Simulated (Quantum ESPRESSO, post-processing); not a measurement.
# Tuning the work function of Al(100), part 8 of 8

Wanted: work-function changes of Al(100) along a row of adsorbates.

Quantum ESPRESSO 7.5; plane-wave DFT, PBE, GBRV ultrasoft pseudopotentials.

So far. Step 10 (Projected density of states, O overlayer): The atomic orbitals miss 1.3 % of the occupied states; for empty states the projections can miss much more. Step 11 (Relaxing the ions, Cl overlayer): The relaxation lowers the energy by 293 meV an atom. On the free atoms the largest force ends at 0.002 eV/Å.

### Step 12. SCF with pw.x, Cl overlayer

Cl.esm.in

```
&control
  prefix = 'Cl.esm'
  outdir = './out'
  pseudo_dir = './pseudo'
  calculation = 'scf'
  tprnfor = .true.
/
&system
  ibrav = 0
  nat = 6
  ntyp = 2
  ecutwfc = 40
  ecutrho = 200
  occupations = 'smearing'
  smearing = 'mv'
  degauss = 0.02
  assume_isolated = 'esm'
  esm_bc = 'bc1'
/
&electrons
  conv_thr = 1e-07
  mixing_beta = 0.4
  electron_maxstep = 120
  mixing_mode = 'local-TF'
/
ATOMIC_SPECIES
  Al  26.9815  al_pbe_v1.uspp.F.UPF
  Cl  35.4500  cl_pbe_v1.4.uspp.F.UPF
CELL_PARAMETERS angstrom
  2.86378246380552 0.00000000000000 0.00000000000000
  0.00000000000000 2.86378246380552 0.00000000000000
  0.00000000000000 0.00000000000000 27.10000000000000
ATOMIC_POSITIONS crystal
  Al  0.000000000000 0.000000000000 -0.176979020450
  Al  0.500000000000 0.500000000000 -0.102255773150
  Al  0.000000000000 0.000000000000 -0.027532525950
  Al  0.500000000000 0.500000000000 0.045358577950
  Al  0.000000000000 0.000000000000 0.116224110650
  Cl  0.500000000000 0.500000000000 0.176979020450
K_POINTS automatic
  8 8 1 0 0 0
```

On the command line:

```
> OMP_NUM_THREADS=1 mpirun -n 2 pw.x -nk 2 -in Cl.esm.in > Cl.esm.out
```

Output:

```text
[banner, memory and clock lines left out]
Program PWSCF v.7.5 starts
[citation notice left out]

[...]
Message from routine setup:
[...]
bravais-lattice index     =            0
     lattice parameter (alat)  =       5.4118  a.u.
     unit-cell volume          =    1499.8435 (a.u.)^3
     number of atoms/cell      =            6
     number of atomic types    =            2
     number of electrons       =        22.00
     number of Kohn-Sham states=           15
     kinetic-energy cutoff     =      40.0000  Ry
     charge density cutoff     =     200.0000  Ry
     scf convergence threshold =      1.0E-07
     mixing beta               =       0.4000
     number of iterations used =            8  local-TF  mixing
     Exchange-correlation=  SLA  PW   PBX  PBC
                           (   1   4   3   4   0   0   0)

     Effective Screening Medium Method
     Boundary Conditions: Vacuum-Slab-Vacuum
     total charge in unit cell        =   0.0000
     grid points for fit at edges     =        4

[...]
PseudoPot. # 1 for Al read from file:
     ./pseudo/al_pbe_v1.uspp.F.UPF
     Pseudo is Ultrasoft + core correction, Zval =  3.0
     Generated by new atomic code, or converted to UPF format
     Using radial grid of  893 points,  3 beta functions with:
                l(1) =   0
                l(2) =   1
                l(3) =   2
     Q(r) pseudized with  8 coefficients,  rinner =    0.900   0.900   0.900
                                                       0.900   0.900

     PseudoPot. # 2 for Cl read from file:
     ./pseudo/cl_pbe_v1.4.uspp.F.UPF
     Pseudo is Ultrasoft + core correction, Zval =  7.0
     Generated by new atomic code, or converted to UPF format
     Using radial grid of  909 points,  6 beta functions with:
                l(1) =   0
                l(2) =   0
                l(3) =   1
                l(4) =   1
                l(5) =   2
                l(6) =   2
     Q(r) pseudized with  8 coefficients,  rinner =    1.300   1.300   1.300
                                                       1.300   1.300

     atomic species   valence    mass     pseudopotential
     Al                3.00    26.98150     Al( 1.00)
     Cl                7.00    35.45000     Cl( 1.00)

      8 Sym. Ops. (no inversion) found

[...]
number of k points=    15  Marzari-Vanderbilt smearing, width (Ry)=  0.0200
[...]
Dense  grid:    71623 G-vectors     FFT dimensions: (  25,  25, 240)

     Smooth grid:    51267 G-vectors     FFT dimensions: (  24,  24, 216)

     Initial potential from superposition of free atoms

     starting charge      21.9877, renormalised to      22.0000

     negative rho (up, down):  1.418E-02 0.000E+00
     Starting wfcs are   24 randomized atomic wfcs

     per-process dynamical memory:    60.9 Mb

     Self-consistent Calculation

     iteration #  1     ecut=    40.00 Ry     beta= 0.40
     Davidson diagonalization with overlap
     ethr =  1.00E-02,  avg # of iterations =  4.9

     negative rho (up, down):  1.488E-02 0.000E+00

     total energy              =     -66.66147848 Ry
     estimated scf accuracy    <       0.32886007 Ry

     iteration #  2     ecut=    40.00 Ry     beta= 0.40
[...]
negative rho (up, down):  1.521E-02 0.000E+00

[...]
total energy              =     -66.77973370 Ry
     estimated scf accuracy    <       0.24340008 Ry

     iteration #  3     ecut=    40.00 Ry     beta= 0.40
[...]
negative rho (up, down):  1.534E-02 0.000E+00

[...]
total energy              =     -66.78359971 Ry
     estimated scf accuracy    <       0.12730216 Ry

     iteration #  4     ecut=    40.00 Ry     beta= 0.40
[...]
negative rho (up, down):  1.410E-02 0.000E+00

[...]
total energy              =     -66.81614338 Ry
     estimated scf accuracy    <       0.09255881 Ry

     iteration #  5     ecut=    40.00 Ry     beta= 0.40
[...]
negative rho (up, down):  1.283E-02 0.000E+00

[...]
total energy              =     -66.80750806 Ry
     estimated scf accuracy    <       0.06413861 Ry

     iteration #  6     ecut=    40.00 Ry     beta= 0.40
[...]
negative rho (up, down):  1.402E-02 0.000E+00

[...]
total energy              =     -66.81633824 Ry
     estimated scf accuracy    <       0.00778692 Ry

[...]
iteration # 28     ecut=    40.00 Ry     beta= 0.40
[...]
negative rho (up, down):  1.432E-02 0.000E+00

[...]
total energy              =     -66.83099570 Ry
     estimated scf accuracy    <       0.00000020 Ry

     iteration # 29     ecut=    40.00 Ry     beta= 0.40
[...]
negative rho (up, down):  1.429E-02 0.000E+00

[...]
total energy              =     -66.83100346 Ry
     estimated scf accuracy    <       0.00000013 Ry

     iteration # 30     ecut=    40.00 Ry     beta= 0.40
[...]
negative rho (up, down):  1.429E-02 0.000E+00

[...]
total energy              =     -66.83100233 Ry
     estimated scf accuracy    <       0.00000015 Ry

     iteration # 31     ecut=    40.00 Ry     beta= 0.40
[...]
negative rho (up, down):  1.428E-02 0.000E+00

[...]
End of self-consistent calculation

          k = 0.0000 0.0000 0.0000 (  6479 PWs)   bands (ev):

   -22.4458 -15.3099 -14.4252 -13.0300 -11.3153  -9.3916  -7.1433  -6.9892
    -6.9892  -4.1683  -1.9453  -0.5456  -0.2524   0.1533   1.2726

          k = 0.0000 0.1250 0.0000 (  6455 PWs)   bands (ev):

   -22.2840 -15.0333 -14.1558 -12.7762 -11.0796  -9.1634  -8.2085  -6.8850
    -6.8825  -3.8949  -2.1639  -1.5959  -1.3165  -0.1863  -0.0823

[...]
the Fermi energy is    -4.3184 ev

!    total energy              =     -66.83100423 Ry
     estimated scf accuracy    <       0.00000005 Ry
     smearing contrib. (-TS)   =      -0.00050810 Ry
     internal energy E=F+TS    =     -66.83049613 Ry

     The total energy is F=E-TS. E is the sum of the following terms:
     one-electron contribution =    1594.70346269 Ry
     hartree contribution      =    -795.94324115 Ry
     xc contribution           =     -30.91177728 Ry
     ewald contribution        =    -834.67894039 Ry

     convergence has been achieved in  31 iterations

     negative rho (up, down):  1.428E-02 0.000E+00

     Forces acting on atoms (cartesian axes, Ry/au):

     atom    1 type  1   force =     0.00000000    0.00000000   -0.00237961
     atom    2 type  1   force =     0.00000000    0.00000000    0.00355023
     atom    3 type  1   force =     0.00000000    0.00000000   -0.00100981
     atom    4 type  1   force =     0.00000000    0.00000000   -0.00008708
     atom    5 type  1   force =     0.00000000    0.00000000   -0.00001884
     atom    6 type  2   force =     0.00000000    0.00000000   -0.00003740

     Total force =     0.004393     Total SCF correction =     0.000499
     SCF correction compared to forces is large: reduce conv_thr to get better values

[...]
```

It took 66 s on 2 MPI ranks of Intel Xeon Platinum 8375C at 2.90GHz (Ice Lake), shared host; peak memory 0.45 GiB; 2.2 min of CPU time.

This step gave:

```
free energy                                                    : -909.2821 eV
Fermi energy                                                   : -4.318 eV
vacuum line at the lower end of the cell, over the Fermi level : 4.220 eV
vacuum line at the upper end of the cell, over the Fermi level : 4.417 eV
```

The potential energy, planar mean oscillates, so the rows of the table below give means over windows of 1.98 Å about each position, cut where the curve ends. Its maxima inside the range that stand out by 2 % of the span (Å: eV): -3.8: -2.06, -1.8: -2.04, 0.2: -2.35, 2.1: -2.72, 4.1: -4.86. Its minima: -4.7: -11.8, -2.8: -12.0, -0.8: -11.9, 1.2: -12.2, 3.2: -12.8, 4.7: -18.1.

Electrostatic potential energy of an electron; zero at the Fermi level. The potential energy, planar mean by z; means over each step:

| z (Å) | potential energy, planar mean (eV) |
| --- | --- |
| -12.56 | 4.22 |
| -10.58 | 4.22 |
| -8.60 | 4.21 |
| -6.62 | 3.09 |
| -4.64 | -6.60 |
| -2.66 | -6.90 |
| -0.68 | -6.93 |
| 1.30 | -7.13 |
| 3.28 | -8.10 |
| 5.26 | -6.26 |
| 7.24 | 4.36 |
| 9.22 | 4.42 |
| 11.20 | 4.42 |
| 13.18 | 4.42 |

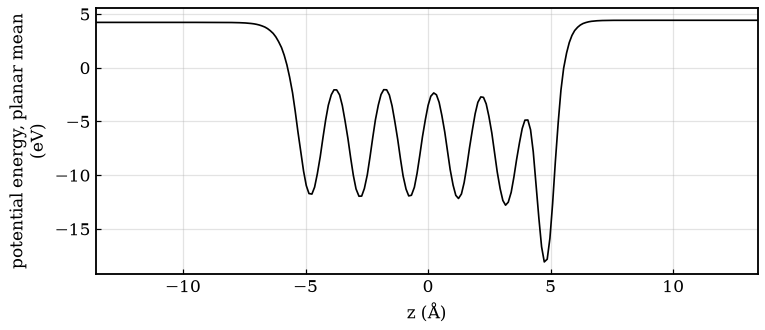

Potential energy, planar mean against z.

The covered face stands at 4.42 eV against 4.20 eV when clean.

Inside the slab this potential holds the local part of the pseudopotentials, which can be repulsive at the nuclei; only its value in the vacuum has a meaning of its own.

### Step 13. Projected density of states, Cl overlayer

Cl.pdos.in

```
&projwfc
  prefix = 'Cl.esm'
  outdir = './out'
  filpdos = 'Cl.pdos'
  Emin = -12.318
  Emax = -0.318
  DeltaE = 0.1
  ngauss = 0
  degauss = 0.01
/
```

On the command line:

```
> OMP_NUM_THREADS=1 mpirun -n 2 projwfc.x -in Cl.pdos.in > Cl.pdos.out
```

Output:

```text
[banner, memory and clock lines left out]
Program PROJWFC v.7.5 starts

          URL

     ./out/Cl.esm.save/

     IMPORTANT: XC functional enforced from input :
     Exchange-correlation= PBE
                           (   1   4   3   4   0   0   0)
     Any further DFT definition will be discarded
     Please, verify this is what you really want

     negative rho (up, down):  1.428E-02 0.000E+00

     Gaussian broadening (read from input): ngauss,degauss=   0    0.010000

     Calling projwave ....

  Problem Sizes
  natomwfc =           24
  nbnd     =           15
  nkstot   =           15
  npwx     =         3298
  nkb      =           63

     Atomic states used for projection
     (read from pseudopotential files):

     state #   1: atom   1 (Al ), wfc  1 (l=0 m= 1)
     state #   2: atom   1 (Al ), wfc  2 (l=1 m= 1)
     state #   3: atom   1 (Al ), wfc  2 (l=1 m= 2)
     state #   4: atom   1 (Al ), wfc  2 (l=1 m= 3)
     state #   5: atom   2 (Al ), wfc  1 (l=0 m= 1)
     state #   6: atom   2 (Al ), wfc  2 (l=1 m= 1)
     state #   7: atom   2 (Al ), wfc  2 (l=1 m= 2)
     state #   8: atom   2 (Al ), wfc  2 (l=1 m= 3)
     state #   9: atom   3 (Al ), wfc  1 (l=0 m= 1)
     state #  10: atom   3 (Al ), wfc  2 (l=1 m= 1)
     state #  11: atom   3 (Al ), wfc  2 (l=1 m= 2)
     state #  12: atom   3 (Al ), wfc  2 (l=1 m= 3)
     state #  13: atom   4 (Al ), wfc  1 (l=0 m= 1)
     state #  14: atom   4 (Al ), wfc  2 (l=1 m= 1)
     state #  15: atom   4 (Al ), wfc  2 (l=1 m= 2)
     state #  16: atom   4 (Al ), wfc  2 (l=1 m= 3)
     state #  17: atom   5 (Al ), wfc  1 (l=0 m= 1)
     state #  18: atom   5 (Al ), wfc  2 (l=1 m= 1)
     state #  19: atom   5 (Al ), wfc  2 (l=1 m= 2)
     state #  20: atom   5 (Al ), wfc  2 (l=1 m= 3)
     state #  21: atom   6 (Cl ), wfc  1 (l=0 m= 1)
     state #  22: atom   6 (Cl ), wfc  2 (l=1 m= 1)
     state #  23: atom   6 (Cl ), wfc  2 (l=1 m= 2)
     state #  24: atom   6 (Cl ), wfc  2 (l=1 m= 3)

[... projections of each state ...]
Lowdin Charges:

     Atom #   1: total charge =   2.9545, s =  1.0892,
     Atom #   1: total charge =   2.9545, p =  1.8653, pz=  0.5739, px=  0.6457, py=  0.6457,
     Atom #   2: total charge =   2.9486, s =  0.9250,
     Atom #   2: total charge =   2.9486, p =  2.0236, pz=  0.6750, px=  0.6743, py=  0.6743,
     Atom #   3: total charge =   2.9748, s =  0.9254,
     Atom #   3: total charge =   2.9748, p =  2.0494, pz=  0.6793, px=  0.6851, py=  0.6851,
     Atom #   4: total charge =   2.9768, s =  0.8880,
     Atom #   4: total charge =   2.9768, p =  2.0889, pz=  0.7261, px=  0.6814, py=  0.6814,
     Atom #   5: total charge =   2.7057, s =  0.9637,
     Atom #   5: total charge =   2.7057, p =  1.7420, pz=  0.5166, px=  0.6127, py=  0.6127,
     Atom #   6: total charge =   7.1454, s =  1.8492,
     Atom #   6: total charge =   7.1454, p =  5.2963, pz=  1.7822, px=  1.7570, py=  1.7570,
     Spilling Parameter:   0.0134

Note: The following floating-point exceptions are signalling: IEEE_DIVIDE_BY_ZERO IEEE_UNDERFLOW_FLAG IEEE_DENORMAL
Note: The following floating-point exceptions are signalling: IEEE_DIVIDE_BY_ZERO IEEE_UNDERFLOW_FLAG IEEE_DENORMAL
```

Wall time 1.7 s (2 MPI ranks); peak memory 0.15 GiB.

Numbers from this step:

| Item | Value |
| --- | --- |
| spilling of the projection | 0.0134 |

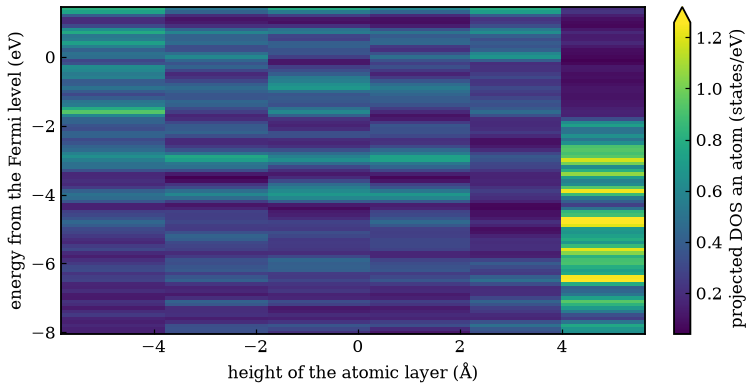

Projected DOS an atom over height of the atomic layer and energy from the Fermi level. Columns are the atomic layers from the bottom up.

The atomic orbitals miss 1.3 % of the occupied states; for empty states the projections can miss much more.

### Step 14. The series side by side

Against the clean face, with Pauling's electronegativity for orientation:

| overlayer | electronegativity | height over the top plane (Å) | change of work function (eV) |
| --- | --- | --- | --- |
| H | 2.2 | 0.72 | -0.29 |
| O | 3.44 | 0.58 | -0.35 |
| Cl | 3.16 | 1.65 | +0.22 |

All levels:

| level | covered face (eV) | bare face (eV) | CPU time (s) |
| --- | --- | --- | --- |
| clean | 4.198 | 4.198 | 50.25 |
| H | 3.91 | 4.248 | 73.56 |
| O | 3.843 | 4.299 | 142.5 |
| Cl | 4.417 | 4.22 | 130.8 |

### Step 15. A check by hand

Under O the faces differ by -0.46 eV. By the Helmholtz relation p = −Δφ A/180.95 = +0.0206 e Å a cell, or +0.10 D.

### Step 16. Results

```yaml
work_function_of_the_clean_face: 4.20 eV
change_under_h: -0.29 eV
change_under_o: -0.35 eV
change_under_cl: +0.22 eV
```

**Reading.** On a clean face of 4.20 eV the changes run from -0.35 eV (O) to +0.22 eV (Cl) (PBE, GBRV ultrasoft). Electronegativity alone doesn't order the changes: height, charge transfer and the push-back of the metal's own spill-out all enter the dipole. Of 4 overlayers planned, 3 are shown; the others were not run or did not converge. O lowers the work function although electronegative. The bare face moves by 0.10 eV over the row; it should not move at all, so the changes above are uncertain by about as much. Full 1×1 monolayers on one site are model structures; at this coverage neighbours depolarise each other, and real layers may take other sites or reconstruct. The upper layers were relaxed under PBE at the tabulated lattice constant.

Computed beside measured:

| quantity | measured | PBE, GBRV ultrasoft, clean |
| --- | --- | --- |
| work function (clean (100) face) (eV) | 4.32 | 4.20 (-0.12 eV) |

Measured values from arxiv:1702.08515 (2017).

How well it matches: The work function is off by -0.12 eV: good agreement. The grades are ours: good and fair within 3 and 7 % for the work function. Other measurements of the same face can differ from the value quoted by 0.1 to 0.2 eV.

[Logs are printed without paths, hosts, clocks, repeated set-up lines and the standing remarks that a program may print on its own settings, such as how far it seeks lower states.]

[Hosts, paths, dates, database ids (printed as entryN), source tags and the programs' standing remarks are cut or masked in the printed files.]

[Maps of the electrostatic potential energy from the unnamed code leave out the sawtooth potential of an applied field or a dipole correction, so their vacuum need not be flat; planar profiles and work functions include it.]
